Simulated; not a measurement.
# GaC+ (singlet): RKS PBE0, RPA-PBE over a scan of the distance C1–Ga2, cc-pVDZ

How well do these functionals follow the top wave-function level for GaC+ (singlet) over a scan of the distance C1–Ga2?

The runs use an electronic-structure code, Gaussian basis; cc-pVDZ, all electrons in the functionals, frozen cores in the correlation of double hybrids and RPA.

Plan: RKS PBE0, RPA-PBE, at 1.612 Å; 1.860 Å; 2.033 Å; 2.199 Å; 2.427 Å; 2.802 Å; 3.217 Å; 3.701 Å; 4.577 Å; 5.537 Å; 7.071 Å.

35 further runs of the same task are left out: 9 for a known fault of the program, 19 that didn't finish, 7 set aside as unsound or not needed. Runs told in other sessions of the task aren't counted.

## 1. What is computed

The geometry derives from a PBE0/def2-TZVP stationary point (not a proven minimum). One bond is set to the value named and the two fragments are kept rigid. No spin-orbit coupling is included. The filled d shell of Ga may be among the frozen orbitals whatever the setting's name suggests.

2 atoms, charge 1, spin multiplicity 1.

Atoms are counted from 1 here; the program's logs count them from 0.

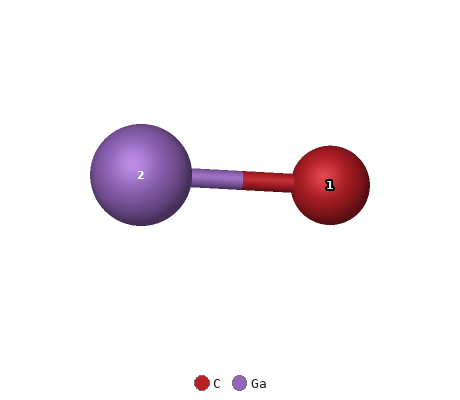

The structure; carbon red, gallium purple; atoms are numbered from 1 in the order of the file.

Geometry (Å):

```
C     0.0000    0.0000    0.0000
Ga    0.0000    0.0000    2.0328
```

No dispersion term is added.

The geometry shown and the zero of energy belong to the point 2.033 Å. The yardstick, FCI, and other wave-function levels (R restricted, U unrestricted, valence and pair active spaces) come from earlier runs.

## 2. RKS PBE0, 1.612 Å

The input, in.yaml:

```yaml
crystal:
  periodic: [false, false, false]
  atoms:
    - {symbol: C, position_ang: [0.000000, 0.000000, 0.000000]}
    - {symbol: Ga, position_ang: [0.000000, 0.000000, 1.612000]}
basis:
  gaussian: {orbitals: cc-pVDZ}
total_charge: 1
hamiltonian: {xc: {name: PBE0}}
```

The run is started by

```
dft run in.yaml --threads 1 --pin off --events-out ev --progress --plain --max-ram 2393MiB
```

What it wrote:

```text
Functional definition: PBE0
  name "PBE0"
  cite "Adamo & Barone, J. Chem. Phys. 110, 6158 (1999) doi:10.1063/1.478522"
  cite "Perdew, Burke & Ernzerhof, Phys. Rev. Lett. 77, 3865 (1996) doi:10.1103/PhysRevLett.77.3865"
  parent pbe
  parameter a = 0.25
  parameter kappa = 0.804
  parameter beta = 0.06672455060314922
  exchange = (1 - a)*pbe_x(kappa = kappa, mu = beta*pi^2/3) + a*exact_x
  correlation = pbe_c(beta = beta)
457 factors; integrals over basis functions are off by at most 7.2e-4 eV
mean field evaluation 1: about -53374.3050 eV, gradient 6.0e1 eV
mean field evaluation 2: about -53330.1128 eV, gradient 9.6e1 eV
mean field evaluation 4: about -53388.2747 eV, gradient 7.0e0 eV
mean field evaluation 8: about -53388.4837 eV, gradient 3.0e-1 eV
mean field evaluation 16: about -53388.4840 eV, gradient 8.8e-6 eV
mean field -53388.48402087 eV, -1961.9905997526 hartree, gradient 8.8e-6 eV, S^2 0.000000; 0 other end points of the search recorded, 0 dependent functions left out
reference -53388.48404271 eV, -1961.9906005555 hartree; 18, 18 occupied and 23, 23 virtual orbitals, 457 factors
Total energy: -53388.48404271 eV, -1961.9906005555 hartree
```

It took 0.75 s on 1 thread of Arm Neoverse V2, shared host.

## 3. RKS PBE0, 1.860 Å

The input, in.yaml:

```yaml
crystal:
  periodic: [false, false, false]
  atoms:
    - {symbol: C, position_ang: [0.000000, 0.000000, 0.000000]}
    - {symbol: Ga, position_ang: [0.000000, 0.000000, 1.860000]}
basis:
  gaussian: {orbitals: cc-pVDZ}
total_charge: 1
hamiltonian: {xc: {name: PBE0}}
```

Launched as before.

What it wrote:

```text
Functional definition: PBE0
  name "PBE0"
  cite "Adamo & Barone, J. Chem. Phys. 110, 6158 (1999) doi:10.1063/1.478522"
  cite "Perdew, Burke & Ernzerhof, Phys. Rev. Lett. 77, 3865 (1996) doi:10.1103/PhysRevLett.77.3865"
  parent pbe
  parameter a = 0.25
  parameter kappa = 0.804
  parameter beta = 0.06672455060314922
  exchange = (1 - a)*pbe_x(kappa = kappa, mu = beta*pi^2/3) + a*exact_x
  correlation = pbe_c(beta = beta)
457 factors; integrals over basis functions are off by at most 5.5e-4 eV
mean field evaluation 1: about -53376.1910 eV, gradient 5.7e1 eV
mean field evaluation 2: about -53325.9392 eV, gradient 9.6e1 eV
mean field evaluation 4: about -53389.7908 eV, gradient 5.7e0 eV
mean field evaluation 8: about -53389.9442 eV, gradient 1.4e-1 eV
mean field evaluation 16: about -53389.9443 eV, gradient 3.0e-6 eV
mean field -53389.94429365 eV, -1962.0442637875 hartree, gradient 3.0e-6 eV, S^2 0.000000; 1 other end points of the search recorded, 0 dependent functions left out
reference -53389.94431498 eV, -1962.0442645713 hartree; 18, 18 occupied and 23, 23 virtual orbitals, 457 factors
Total energy: -53389.94431498 eV, -1962.0442645713 hartree
```

It took 0.72 s on 1 thread of Arm Neoverse V2, shared host.

## 4. RKS PBE0, 2.033 Å

The input, in.yaml:

```yaml
crystal:
  periodic: [false, false, false]
  atoms:
    - {symbol: C, position_ang: [0.000000, 0.000000, 0.000000]}
    - {symbol: Ga, position_ang: [0.000000, 0.000000, 2.032800]}
basis:
  gaussian: {orbitals: cc-pVDZ}
total_charge: 1
hamiltonian: {xc: {name: PBE0}}
```

The command is unchanged.

What it wrote:

```text
Functional definition: PBE0
  name "PBE0"
  cite "Adamo & Barone, J. Chem. Phys. 110, 6158 (1999) doi:10.1063/1.478522"
  cite "Perdew, Burke & Ernzerhof, Phys. Rev. Lett. 77, 3865 (1996) doi:10.1103/PhysRevLett.77.3865"
  parent pbe
  parameter a = 0.25
  parameter kappa = 0.804
  parameter beta = 0.06672455060314922
  exchange = (1 - a)*pbe_x(kappa = kappa, mu = beta*pi^2/3) + a*exact_x
  correlation = pbe_c(beta = beta)
457 factors; integrals over basis functions are off by at most 5.0e-4 eV
mean field evaluation 1: about -53376.5593 eV, gradient 5.6e1 eV
mean field evaluation 2: about -53322.0053 eV, gradient 9.7e1 eV
mean field evaluation 4: about -53389.9937 eV, gradient 5.0e0 eV
mean field evaluation 8: about -53390.1245 eV, gradient 3.6e-1 eV
mean field evaluation 16: about -53390.1250 eV, gradient 8.8e-5 eV
mean field -53390.12500945 eV, -1962.0509049709 hartree, gradient 5.6e-7 eV, S^2 0.000000; 1 other end points of the search recorded, 0 dependent functions left out
reference -53390.12503054 eV, -1962.0509057458 hartree; 18, 18 occupied and 23, 23 virtual orbitals, 457 factors
Total energy: -53390.12503054 eV, -1962.0509057458 hartree
```

Run time: 1.3 s. Hardware: 1 thread of Arm Neoverse V2, shared host.

## 5. RKS PBE0, 2.199 Å

The input, in.yaml:

```yaml
crystal:
  periodic: [false, false, false]
  atoms:
    - {symbol: C, position_ang: [0.000000, 0.000000, 0.000000]}
    - {symbol: Ga, position_ang: [0.000000, 0.000000, 2.199000]}
basis:
  gaussian: {orbitals: cc-pVDZ}
total_charge: 1
hamiltonian: {xc: {name: PBE0}}
```

Same command.

What it wrote, shortened:

```text
Functional definition: PBE0
  name "PBE0"
  cite "Adamo & Barone, J. Chem. Phys. 110, 6158 (1999) doi:10.1063/1.478522"
  cite "Perdew, Burke & Ernzerhof, Phys. Rev. Lett. 77, 3865 (1996) doi:10.1103/PhysRevLett.77.3865"
  parent pbe
[...]
457 factors; integrals over basis functions are off by at most 4.6e-4 eV
[...]
mean field -53390.16211544 eV, -1962.0522685906 hartree, gradient 7.5e-6 eV, S^2 0.000000; 4 other end points of the search recorded, 0 dependent functions left out
reference -53390.16213615 eV, -1962.0522693519 hartree; 18, 18 occupied and 23, 23 virtual orbitals, 457 factors
Total energy: -53390.16213615 eV, -1962.0522693519 hartree
```

It took 1.7 s on 1 thread of Arm Neoverse V2, shared host.

From 2.033 Å: -0.037 eV.

## 6. RKS PBE0, 2.427 Å

The input, in.yaml:

```yaml
crystal:
  periodic: [false, false, false]
  atoms:
    - {symbol: C, position_ang: [0.000000, 0.000000, 0.000000]}
    - {symbol: Ga, position_ang: [0.000000, 0.000000, 2.427000]}
basis:
  gaussian: {orbitals: cc-pVDZ}
total_charge: 1
hamiltonian: {xc: {name: PBE0}}
```

Launched as before.

What it wrote, shortened:

```text
Functional definition: PBE0
  name "PBE0"
  cite "Adamo & Barone, J. Chem. Phys. 110, 6158 (1999) doi:10.1063/1.478522"
  cite "Perdew, Burke & Ernzerhof, Phys. Rev. Lett. 77, 3865 (1996) doi:10.1103/PhysRevLett.77.3865"
  parent pbe
[...]
457 factors; integrals over basis functions are off by at most 6.1e-4 eV
[...]
mean field -53390.28095971 eV, -1962.0566360371 hartree, gradient 6.8e-6 eV, S^2 0.000000; 4 other end points of the search recorded, 0 dependent functions left out
reference -53390.28097992 eV, -1962.0566367799 hartree; 18, 18 occupied and 23, 23 virtual orbitals, 457 factors
Total energy: -53390.28097992 eV, -1962.0566367799 hartree
```

It took 1.7 s on 1 thread of Arm Neoverse V2, shared host.

From 2.033 Å: -0.156 eV.

## 7. RKS PBE0, 2.802 Å

The input, in.yaml:

```yaml
crystal:
  periodic: [false, false, false]
  atoms:
    - {symbol: C, position_ang: [0.000000, 0.000000, 0.000000]}
    - {symbol: Ga, position_ang: [0.000000, 0.000000, 2.802000]}
basis:
  gaussian: {orbitals: cc-pVDZ}
total_charge: 1
hamiltonian: {xc: {name: PBE0}}
```

Same command.

What it wrote, shortened:

```text
Functional definition: PBE0
  name "PBE0"
  cite "Adamo & Barone, J. Chem. Phys. 110, 6158 (1999) doi:10.1063/1.478522"
  cite "Perdew, Burke & Ernzerhof, Phys. Rev. Lett. 77, 3865 (1996) doi:10.1103/PhysRevLett.77.3865"
  parent pbe
[...]
457 factors; integrals over basis functions are off by at most 5.1e-4 eV
[...]
mean field -53390.42251972 eV, -1962.0618382717 hartree, gradient 1.7e-6 eV, S^2 0.000000; 3 other end points of the search recorded, 0 dependent functions left out
reference -53390.42254094 eV, -1962.0618390513 hartree; 18, 18 occupied and 23, 23 virtual orbitals, 457 factors
Total energy: -53390.42254094 eV, -1962.0618390513 hartree
```

Run time: 1.3 s. Hardware: 1 thread of Arm Neoverse V2, shared host.

From 2.033 Å: -0.298 eV.

## 8. RKS PBE0, 3.217 Å

The input, in.yaml:

```yaml
crystal:
  periodic: [false, false, false]
  atoms:
    - {symbol: C, position_ang: [0.000000, 0.000000, 0.000000]}
    - {symbol: Ga, position_ang: [0.000000, 0.000000, 3.217000]}
basis:
  gaussian: {orbitals: cc-pVDZ}
total_charge: 1
hamiltonian: {xc: {name: PBE0}}
```

The command is unchanged.

What it wrote, shortened:

```text
Functional definition: PBE0
  name "PBE0"
  cite "Adamo & Barone, J. Chem. Phys. 110, 6158 (1999) doi:10.1063/1.478522"
  cite "Perdew, Burke & Ernzerhof, Phys. Rev. Lett. 77, 3865 (1996) doi:10.1103/PhysRevLett.77.3865"
  parent pbe
[...]
457 factors; integrals over basis functions are off by at most 4.7e-4 eV
[...]
mean field -53390.29565584 eV, -1962.0571761100 hartree, gradient 7.4e-6 eV, S^2 0.000000; 2 other end points of the search recorded, 0 dependent functions left out
reference -53390.29567795 eV, -1962.0571769226 hartree; 18, 18 occupied and 23, 23 virtual orbitals, 457 factors
Total energy: -53390.29567795 eV, -1962.0571769226 hartree
```

Run time: 1.2 s. Hardware: 1 thread of Arm Neoverse V2, shared host.

From 2.033 Å: -0.171 eV.

## 9. RKS PBE0, 3.701 Å

The input, in.yaml:

```yaml
crystal:
  periodic: [false, false, false]
  atoms:
    - {symbol: C, position_ang: [0.000000, 0.000000, 0.000000]}
    - {symbol: Ga, position_ang: [0.000000, 0.000000, 3.701000]}
basis:
  gaussian: {orbitals: cc-pVDZ}
total_charge: 1
hamiltonian: {xc: {name: PBE0}}
```

Launched as before.

What it wrote, shortened:

```text
Functional definition: PBE0
  name "PBE0"
  cite "Adamo & Barone, J. Chem. Phys. 110, 6158 (1999) doi:10.1063/1.478522"
  cite "Perdew, Burke & Ernzerhof, Phys. Rev. Lett. 77, 3865 (1996) doi:10.1103/PhysRevLett.77.3865"
  parent pbe
[...]
457 factors; integrals over basis functions are off by at most 5.2e-4 eV
[...]
mean field -53390.07499032 eV, -1962.0490668016 hartree, gradient 1.4e-5 eV, S^2 0.000000; 3 other end points of the search recorded, 0 dependent functions left out
reference -53390.07501268 eV, -1962.0490676234 hartree; 18, 18 occupied and 23, 23 virtual orbitals, 457 factors
Total energy: -53390.07501268 eV, -1962.0490676234 hartree
```

It took 1.5 s on 1 thread of Arm Neoverse V2, shared host.

From 2.033 Å: +0.050 eV.

## 10. RKS PBE0, 4.577 Å

The input, in.yaml:

```yaml
crystal:
  periodic: [false, false, false]
  atoms:
    - {symbol: C, position_ang: [0.000000, 0.000000, 0.000000]}
    - {symbol: Ga, position_ang: [0.000000, 0.000000, 4.577000]}
basis:
  gaussian: {orbitals: cc-pVDZ}
total_charge: 1
hamiltonian: {xc: {name: PBE0}}
```

The command is unchanged.

What it wrote:

```text
Functional definition: PBE0
  name "PBE0"
  cite "Adamo & Barone, J. Chem. Phys. 110, 6158 (1999) doi:10.1063/1.478522"
  cite "Perdew, Burke & Ernzerhof, Phys. Rev. Lett. 77, 3865 (1996) doi:10.1103/PhysRevLett.77.3865"
  parent pbe
  parameter a = 0.25
  parameter kappa = 0.804
  parameter beta = 0.06672455060314922
  exchange = (1 - a)*pbe_x(kappa = kappa, mu = beta*pi^2/3) + a*exact_x
  correlation = pbe_c(beta = beta)
457 factors; integrals over basis functions are off by at most 3.0e-4 eV
mean field evaluation 1: about -53388.5278 eV, gradient 1.7e1 eV
mean field evaluation 2: about -53364.2130 eV, gradient 3.9e1 eV
mean field evaluation 4: about -53389.7018 eV, gradient 2.6e0 eV
mean field evaluation 8: about -53389.7636 eV, gradient 1.9e-1 eV
mean field evaluation 16: about -53389.7638 eV, gradient 9.4e-6 eV
mean field -53389.76382478 eV, -1962.0376316788 hartree, gradient 9.1e-6 eV, S^2 0.000000; 1 other end points of the search recorded, 0 dependent functions left out
reference -53389.76384854 eV, -1962.0376325520 hartree; 18, 18 occupied and 23, 23 virtual orbitals, 457 factors
Total energy: -53389.76384854 eV, -1962.0376325520 hartree
```

Run time: 0.9 s. Hardware: 1 thread of Arm Neoverse V2, shared host.

From 2.033 Å: +0.361 eV.

## 11. RKS PBE0, 5.537 Å

The input, in.yaml:

```yaml
crystal:
  periodic: [false, false, false]
  atoms:
    - {symbol: C, position_ang: [0.000000, 0.000000, 0.000000]}
    - {symbol: Ga, position_ang: [0.000000, 0.000000, 5.537000]}
basis:
  gaussian: {orbitals: cc-pVDZ}
total_charge: 1
hamiltonian: {xc: {name: PBE0}}
```

Launched as before.

What it wrote, shortened:

```text
Functional definition: PBE0
  name "PBE0"
  cite "Adamo & Barone, J. Chem. Phys. 110, 6158 (1999) doi:10.1063/1.478522"
  cite "Perdew, Burke & Ernzerhof, Phys. Rev. Lett. 77, 3865 (1996) doi:10.1103/PhysRevLett.77.3865"
  parent pbe
[...]
457 factors; integrals over basis functions are off by at most 3.6e-4 eV
[...]
mean field -53389.59172029 eV, -1962.0313069555 hartree, gradient 1.3e-6 eV, S^2 0.000000; 2 other end points of the search recorded, 0 dependent functions left out
reference -53389.59174534 eV, -1962.0313078760 hartree; 18, 18 occupied and 23, 23 virtual orbitals, 457 factors
Total energy: -53389.59174534 eV, -1962.0313078760 hartree
```

It took 0.93 s on 1 thread of Arm Neoverse V2, shared host.

From 2.033 Å: +0.533 eV.

## 12. RKS PBE0, 7.071 Å

The input, in.yaml:

```yaml
crystal:
  periodic: [false, false, false]
  atoms:
    - {symbol: C, position_ang: [0.000000, 0.000000, 0.000000]}
    - {symbol: Ga, position_ang: [0.000000, 0.000000, 7.071000]}
basis:
  gaussian: {orbitals: cc-pVDZ}
total_charge: 1
hamiltonian: {xc: {name: PBE0}}
```

Same command.

What it wrote, shortened:

```text
Functional definition: PBE0
  name "PBE0"
  cite "Adamo & Barone, J. Chem. Phys. 110, 6158 (1999) doi:10.1063/1.478522"
  cite "Perdew, Burke & Ernzerhof, Phys. Rev. Lett. 77, 3865 (1996) doi:10.1103/PhysRevLett.77.3865"
  parent pbe
[...]
457 factors; integrals over basis functions are off by at most 1.9e-4 eV
[...]
mean field -53389.51524505 eV, -1962.0284965425 hartree, gradient 4.7e-6 eV, S^2 0.000000; 2 other end points of the search recorded, 0 dependent functions left out
reference -53389.51527233 eV, -1962.0284975450 hartree; 18, 18 occupied and 23, 23 virtual orbitals, 457 factors
Total energy: -53389.51527233 eV, -1962.0284975450 hartree
```

Run time: 1.4 s. Hardware: 1 thread of Arm Neoverse V2, shared host.

From 2.033 Å: +0.610 eV.

## 13. RPA-PBE, 1.612 Å

The input, in.yaml:

```yaml
crystal:
  periodic: [false, false, false]
  atoms:
    - {symbol: C, position_ang: [0.000000, 0.000000, 0.000000]}
    - {symbol: Ga, position_ang: [0.000000, 0.000000, 1.612000]}
basis:
  gaussian: {orbitals: cc-pVDZ}
total_charge: 1
magnetization: {spin_polarized: true, initial_magnetization: 0}
hamiltonian: {xc: {name: PBE}}
correlation: {method: rpa, electrons: outside_noble_gas}
```

Same command.

What it wrote, shortened:

```text
Functional definition: PBE
  name "PBE"
  cite "Perdew, Burke & Ernzerhof, Phys. Rev. Lett. 77, 3865 (1996) doi:10.1103/PhysRevLett.77.3865"
  parent pbe
[...]
457 factors; integrals over basis functions are off by at most 7.2e-4 eV
[...]
mean field -53388.84645575 eV, -1962.0039189890 hartree, gradient 1.7e-6 eV, S^2 1.003498; 10 other end points of the search recorded, 0 dependent functions left out
15 core orbitals not correlated: weight in the atoms' cores, before any rotation towards them, 0.944 or more for the frozen orbitals, at most 0.051 for the correlated occupied ones
reference -53348.14255327 eV, -1960.5080781628 hartree; 3, 3 occupied and 23, 23 virtual orbitals, 457 factors
Total energy: -53354.90990546 eV, -1960.7567737688 hartree
```

Wall time 9 s (1 thread of Arm Neoverse V2, shared host).

From the report: ⟨S²⟩ of the determinant 1.003 (pure singlet: 0.00). The determinant of RPA-PBE (⟨S²⟩ 1.00) is far from a pure spin state, so its energy mixes those of several spin states; that is harmless only where they are near-degenerate.

## 14. RPA-PBE, 1.860 Å

in.yaml: that of step 13 with these lines changed.

```diff
@@ -4,3 +4,3 @@
     - {symbol: C, position_ang: [0.000000, 0.000000, 0.000000]}
-    - {symbol: Ga, position_ang: [0.000000, 0.000000, 1.612000]}
+    - {symbol: Ga, position_ang: [0.000000, 0.000000, 1.860000]}
 basis:
```

Same command.

What it wrote, shortened:

```text
Functional definition: PBE
  name "PBE"
  cite "Perdew, Burke & Ernzerhof, Phys. Rev. Lett. 77, 3865 (1996) doi:10.1103/PhysRevLett.77.3865"
  parent pbe
[...]
457 factors; integrals over basis functions are off by at most 5.5e-4 eV
[...]
mean field -53390.28284529 eV, -1962.0567053307 hartree, gradient 1.1e-6 eV, S^2 1.003590; 17 other end points of the search recorded, 0 dependent functions left out
15 core orbitals not correlated: weight in the atoms' cores, before any rotation towards them, 0.979 or more for the frozen orbitals, at most 0.018 for the correlated occupied ones
reference -53349.93581567 eV, -1960.5739793406 hartree; 3, 3 occupied and 23, 23 virtual orbitals, 457 factors
Total energy: -53356.63893949 eV, -1960.8203145974 hartree
```

It took 10 s on 1 thread of Arm Neoverse V2, shared host.

From the report: ⟨S²⟩ of the determinant 1.004 (pure singlet: 0.00). The determinant of RPA-PBE (⟨S²⟩ 1.00) is far from a pure spin state, so its energy mixes those of several spin states; that is harmless only where they are near-degenerate.

## 15. RPA-PBE, 2.033 Å

in.yaml: that of step 14 with these lines changed.

```diff
@@ -4,3 +4,3 @@
     - {symbol: C, position_ang: [0.000000, 0.000000, 0.000000]}
-    - {symbol: Ga, position_ang: [0.000000, 0.000000, 1.860000]}
+    - {symbol: Ga, position_ang: [0.000000, 0.000000, 2.032800]}
 basis:
```

Launched as before.

What it wrote, shortened:

```text
Functional definition: PBE
  name "PBE"
  cite "Perdew, Burke & Ernzerhof, Phys. Rev. Lett. 77, 3865 (1996) doi:10.1103/PhysRevLett.77.3865"
  parent pbe
[...]
457 factors; integrals over basis functions are off by at most 5.0e-4 eV
[...]
mean field -53390.46040642 eV, -1962.0632305821 hartree, gradient 3.0e-6 eV, S^2 1.003676; 15 other end points of the search recorded, 0 dependent functions left out
15 core orbitals not correlated: weight in the atoms' cores, before any rotation towards them, 0.991 or more for the frozen orbitals, at most 0.008 for the correlated occupied ones
reference -53350.38854906 eV, -1960.5906169859 hartree; 3, 3 occupied and 23, 23 virtual orbitals, 457 factors
Total energy: -53356.94770288 eV, -1960.8316614427 hartree
```

It took 9.5 s on 1 thread of Arm Neoverse V2, shared host.

From the report: ⟨S²⟩ of the determinant 1.004 (pure singlet: 0.00). The determinant of RPA-PBE (⟨S²⟩ 1.00) is far from a pure spin state, so its energy mixes those of several spin states; that is harmless only where they are near-degenerate.

## 16. RPA-PBE, 2.199 Å

in.yaml: that of step 15 with these lines changed.

```diff
@@ -4,3 +4,3 @@
     - {symbol: C, position_ang: [0.000000, 0.000000, 0.000000]}
-    - {symbol: Ga, position_ang: [0.000000, 0.000000, 2.032800]}
+    - {symbol: Ga, position_ang: [0.000000, 0.000000, 2.199000]}
 basis:
```

Launched as before.

What it wrote, shortened:

```text
Functional definition: PBE
  name "PBE"
  cite "Perdew, Burke & Ernzerhof, Phys. Rev. Lett. 77, 3865 (1996) doi:10.1103/PhysRevLett.77.3865"
  parent pbe
[...]
457 factors; integrals over basis functions are off by at most 4.6e-4 eV
[...]
mean field -53390.41748594 eV, -1962.0616532837 hartree, gradient 2.6e-7 eV, S^2 1.007910; 19 other end points of the search recorded, 0 dependent functions left out
15 core orbitals not correlated: weight in the atoms' cores, before any rotation towards them, 0.995 or more for the frozen orbitals, at most 0.004 for the correlated occupied ones
reference -53350.76552471 eV, -1960.6044705854 hartree; 3, 3 occupied and 23, 23 virtual orbitals, 457 factors
Total energy: -53357.03995245 eV, -1960.8350515520 hartree
```

Run time: 18 s. Hardware: 1 thread of Arm Neoverse V2, shared host.

From the report: ⟨S²⟩ of the determinant 1.008 (pure singlet: 0.00). The determinant of RPA-PBE (⟨S²⟩ 1.01) is far from a pure spin state, so its energy mixes those of several spin states; that is harmless only where they are near-degenerate.

From 2.033 Å: -0.092 eV.

(Continued in part 2 of 2.)
